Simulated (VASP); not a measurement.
# Phonons of Sr

Sr in the hexagonal space group P6₃/mmc, with a = 4.090 Å and c = 6.719 Å. The plot shows phonons computed with LDA in VASP from the forces in 3 × 3 × 2 supercells with displaced atoms. The density of states is smoothed a little.

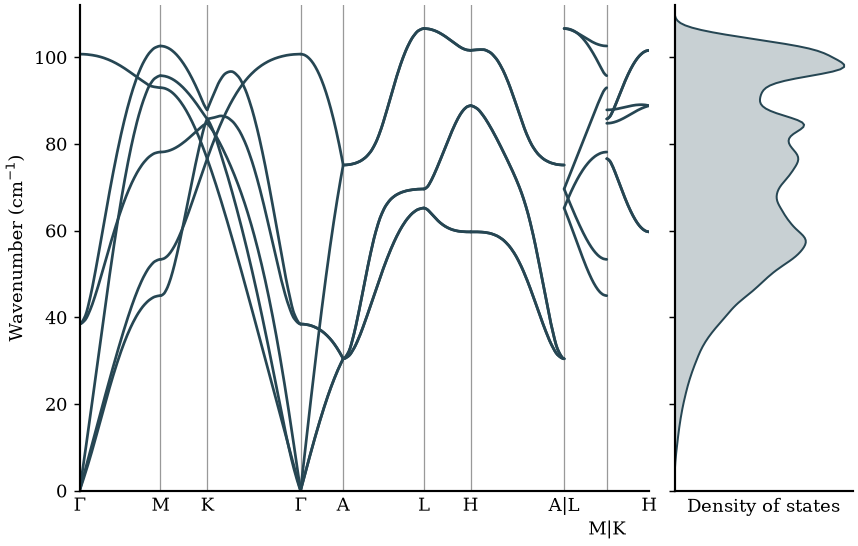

The top of the dispersion is 107 cm⁻¹, reached at L. The density of states peaks near 98.0 cm⁻¹; half of all modes lie below 73.0 cm⁻¹. Next to Γ, towards M, the slopes of the three acoustic branches are 1.2, 1.5 and 2.7 km/s; these are the speeds of sound in that direction. Along Γ–A, for example, the two lowest branches coincide: they are the transverse acoustic pair, which reaches 30.4 cm⁻¹ at A. At 300 K the thermal energy kT corresponds to 209 cm⁻¹; the harmonic heat capacity then reaches 99 % of the classical 3R per mole of atoms. The zero-point energy comes to 13 meV per atom.

This is not the usual form of Sr, which has the space group Fm3̄m.

The run (VASP, finite displacements, LDA, Sr, 36 atoms, k-mesh 3×3×3, cutoff 350 eV) took 1.7 h on 4 MPI ranks of AMD EPYC 9R45 (Zen 5), shared host.
